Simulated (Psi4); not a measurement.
# SO2F2 (sulfuryl fluoride) at TPSSh/6-311+G(d,p)

What is the vertical singlet–triplet gap of SO2F2 (sulfuryl fluoride) at TPSSh/6-311+G**? The job is set up through a Python script.

The calculation is run with Psi4 1.11.

1 further run of the same task is left out (set aside as unsound or not needed). Runs told in other sessions of the task aren't counted.

**Measured values to compare with.**

NIST CCCBDB quotes, for the gas: dipole moment 1.12 D.

The runs below are set against these values where they give the same quantity.

## 1. The structure to begin with

SO2F2 has 5 atoms, charge 0, and is taken as a singlet. SMILES: `O=S(=O)(F)F`. The shape is that of a PBE0-D4/def2-TZVP optimisation.

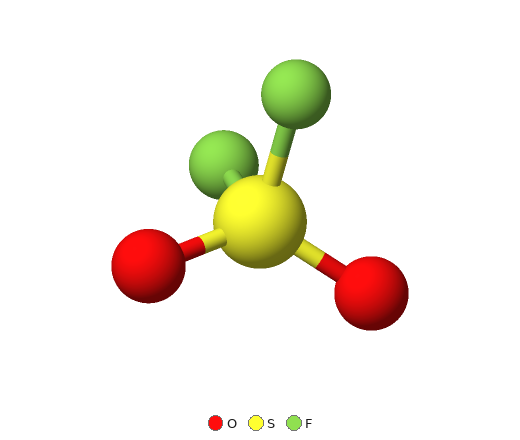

Viewed from a chosen angle; oxygen red, sulfur yellow, fluorine green.

## 2. The energy at TPSSh/6-311+G(d,p)

File f2o2s.xyz:

```xyz
5
F2O2S
O     -0.388200    -0.151100     1.421700
S      0.070900    -0.096900     0.095900
O      1.129600    -0.862200    -0.418700
F     -1.140900    -0.267600    -0.837400
F      0.328600     1.377800    -0.261400
```

File calc.py:

```python
import psi4

psi4.set_memory('1600 MB')
psi4.set_num_threads(1)
psi4.core.set_output_file('output.dat', False)

with open('f2o2s.xyz') as f:
    atoms = ''.join(f.readlines()[2:])
molecule = psi4.geometry('0 1\n' + atoms + 'symmetry c1\nno_reorient\nno_com')

psi4.set_options({
    'basis': '6-311+G**',
    'puream': True,
    'e_convergence': 1e-09,
    'd_convergence': 1e-08,
    'scf_type': 'pk',
    'dft_radial_points': 99,
    'dft_spherical_points': 590,
})

E, wfn = psi4.energy("tpssh", return_wfn=True)
psi4.oeprop(wfn, "LOWDIN_CHARGES", "QUADRUPOLE", "MULLIKEN_CHARGES")
print('E =', round(E, 9))
```

Started as:

```
python calc.py
```

output.dat:

```text
[...]
  Running in c1 symmetry.
[...]
  Nuclear repulsion =  291.836081150759412
[...]
  Multiplicity = 1
[...]
  Nalpha       = 25
  Nbeta        = 25
[...]
    Number of basis functions: 118
[...]
   @RKS iter   1:  -748.01216697433790    8.64670e-01   8.86578e-03 ADIIS/DIIS
[...]
   @RKS iter  12:  -748.36532443330236   -1.81899e-12   8.27744e-09 DIIS
[...]
    Orbital Energies [Eh]
    ---------------------
    Doubly Occupied:
       1A    -89.038416     2A    -24.698839     3A    -24.698822
       4A    -19.124358     5A    -19.124343     6A     -8.166361
       7A     -6.117326     8A     -6.116418     9A     -6.113018
      10A     -1.355662    11A     -1.282526    12A     -1.154840
      13A     -1.090156    14A     -0.724706    15A     -0.643282
      16A     -0.576311    17A     -0.564046    18A     -0.515795
      19A     -0.507676    20A     -0.484710    21A     -0.468706
      22A     -0.428539    23A     -0.415692    24A     -0.375880
      25A     -0.360238
[...]
  @RKS Final Energy:  -748.36532443330236
   => Energetics <=
    Nuclear Repulsion Energy =            291.8360811507594121
    One-Electron Energy =               -1612.6529699438272019
    Two-Electron Energy =                 630.2929890420559786
    DFT Exchange-Correlation Energy =     -57.8414246822904659
    Empirical Dispersion Energy =           0.0000000000000000
    VV10 Nonlocal Energy =                  0.0000000000000000
    Total Energy =                       -748.3653244333023622
[...]
 Multipole Moments:
 ------------------------------------------------------------------------------------
     Multipole            Electronic (a.u.)      Nuclear  (a.u.)        Total (a.u.)
 ------------------------------------------------------------------------------------
 L = 1.  Multiply by 2.5417464519 to convert [e a0] to [Debye]
 Dipole X            :          0.2961487           -0.4631719           -0.1670232
 Dipole Y            :         -0.4048571            0.6330583            0.2282011
 Dipole Z            :          0.3990169           -0.6251214           -0.2261045
 Magnitude           :                                                    0.3620715
 L = 2.  Multiply by 1.3450342976 to convert [e a0^2] to [Debye ang]
 Quadrupole XX       :       -111.7323095           86.3507369          -25.3815726
 Quadrupole XY       :          3.1030955           -2.1774456            0.9256499
[...]
  Mulliken Charges: (a.u.)
   Center  Symbol    Alpha    Beta     Spin     Total
       1     O     4.08012  4.08012  0.00000 -0.16023
       2     S     7.77172  7.77172  0.00000  0.45655
       3     O     4.08007  4.08007  0.00000 -0.16015
       4     F     4.53403  4.53403  0.00000 -0.06807
       5     F     4.53405  4.53405  0.00000 -0.06810
   Total alpha = 25.00000, Total beta = 25.00000, Total charge = -0.00000
  Lowdin Charges: (a.u.)
   Center  Symbol    Alpha    Beta     Spin     Total
       1     O     4.23544  4.23544  0.00000 -0.47088
[...]
```

On the terminal:

```text
E = -748.365324433
```

Wall time 93 s (1 thread of Intel Xeon Platinum 8259CL at 2.50GHz (Skylake/Cascade Lake), shared host); peak memory 0.7 GiB.

## 3. The triplet

File calc.py:

```python
import psi4

psi4.set_memory(1600000000)
psi4.set_num_threads(1)
psi4.core.set_output_file('psi4.out', False)

geom = psi4.geometry("""
0 3
O
S 1 1.404085
O 2 1.404045 1 124.86098
F 2 1.539041 3 108.11909 1 -128.79758
F 2 1.539095 3 108.11494 4 -102.40338
units angstrom
symmetry c1
no_reorient
no_com
""")

options = {'basis': '6-311+G**', 'reference': 'uks', 'puream': True, 'e_convergence': 1e-09, 'd_convergence': 1e-08, 'scf_type': 'pk', 'dft_radial_points': 99, 'dft_spherical_points': 590, 'maxiter': 100}
psi4.set_options(options)

e = psi4.energy("tpssh", molecule=geom)
print('E =', round(e, 9))
```

Started as:

```
python calc.py
```

psi4.out:

```text
[...]
  Running in c1 symmetry.
[...]
  Nuclear repulsion =  291.836095137060738
[...]
  Multiplicity = 3
[...]
  Nalpha       = 26
  Nbeta        = 24
[...]
    Number of basis functions: 118
[...]
   @UKS iter   1:  -747.84121971188279    1.03562e+00   7.27888e-03 ADIIS/DIIS
[...]
   @UKS iter  17:  -748.08417881893047   -3.52429e-12   2.89573e-09 DIIS
[...]
   @S^2 Observed:                2.008752309E+00
[...]
    Orbital Energies [Eh]
    ---------------------
    Alpha Occupied:
       1A    -89.017595     2A    -24.687114     3A    -24.687077
       4A    -19.192488     5A    -19.192466     6A     -8.152719
       7A     -6.101340     8A     -6.100958     9A     -6.100139
      10A     -1.357305    11A     -1.277118    12A     -1.205083
      13A     -1.157136    14A     -0.739616    15A     -0.648682
      16A     -0.623012    17A     -0.595439    18A     -0.525367
      19A     -0.514270    20A     -0.512117    21A     -0.496448
      22A     -0.489442    23A     -0.445649    24A     -0.442328
      25A     -0.423380    26A     -0.097201
    Alpha Virtual:
[...]
  @UKS Final Energy:  -748.08417881893047
   => Energetics <=
    Nuclear Repulsion Energy =            291.8360951370607381
    One-Electron Energy =               -1611.8136676935305331
    Two-Electron Energy =                 629.7032343339853924
    DFT Exchange-Correlation Energy =     -57.8098405964460085
    Empirical Dispersion Energy =           0.0000000000000000
    VV10 Nonlocal Energy =                  0.0000000000000000
    Total Energy =                       -748.0841788189304680
  UHF NO Occupations:
  HONO-2 :   24  A 1.9965977
  HONO-1 :   25  A 1.0000000
[...]
 Multipole Moments:
 ------------------------------------------------------------------------------------
     Multipole            Electronic (a.u.)      Nuclear  (a.u.)        Total (a.u.)
 ------------------------------------------------------------------------------------
 L = 1.  Multiply by 2.5417464519 to convert [e a0] to [Debye]
 Dipole X            :          0.0001796            0.0000261            0.0002057
 Dipole Y            :          1.4148530           -1.4371781           -0.0223252
 Dipole Z            :          0.7385983           -0.7503155           -0.0117172
 Magnitude           :                                                    0.0252141
[...]
```

Standard output:

```text
E = -748.084178819
```

Wall time 2.7 min (1 thread of Intel Xeon Platinum 8259CL at 2.50GHz (Skylake/Cascade Lake), shared host); peak memory 0.71 GiB.

## 4. Outcome

Level: TPSSh/6-311+G**.

| quantity | value |
| --- | --- |
| singlet: total energy | -748.36532 Eh |
| singlet: dipole moment | 0.92 D |
| singlet: HOMO energy | -9.80 eV |
| singlet: LUMO energy | -1.14 eV |
| singlet: HOMO–LUMO gap | 8.66 eV |
| triplet: total energy | -748.08418 Eh |
| triplet: dipole moment | 0.06 D |
| triplet: HOMO energy (highest over α and β) | -2.64 eV |
| triplet: ⟨S²⟩ | 2.009 |
| vertical energy of the triplet above the singlet | 7.650 eV |

**Reading.** At this shape the triplet lies 7.65 eV (176 kcal/mol) above the singlet. At TPSSh/6-311+G**: Experiment gives 1.12 D for the dipole moment (NIST CCCBDB), so the computed value is 0.20 D (18 %) too low.
